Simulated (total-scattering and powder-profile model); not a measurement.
# Thermal motion in the pair distribution function of Sc₂Co

Sc₂Co (space group I4/mcm, No. 140), with a = 6.377 Å and c = 5.618 Å. G(r) was computed for X-rays from the same positions with three strengths of thermal motion, and cut at Q = 22 Å⁻¹, which leaves small ripples.

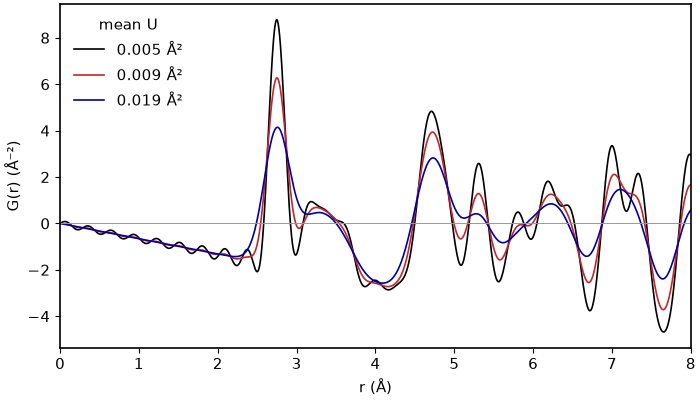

The highest peak shown, at 2.75 Å, sinks from 8.8 to 4.1 Å⁻² as the mean square displacement of the atoms (along one direction) goes from 0.005 to 0.019 Å². A pair's distance spreads by the displacements of both atoms, so its peak has the variance Uᵢ + Uⱼ; the number of pairs, and with it the area, stays. The model lets near neighbours move partly together, which keeps the first peaks sharper than the far ones.
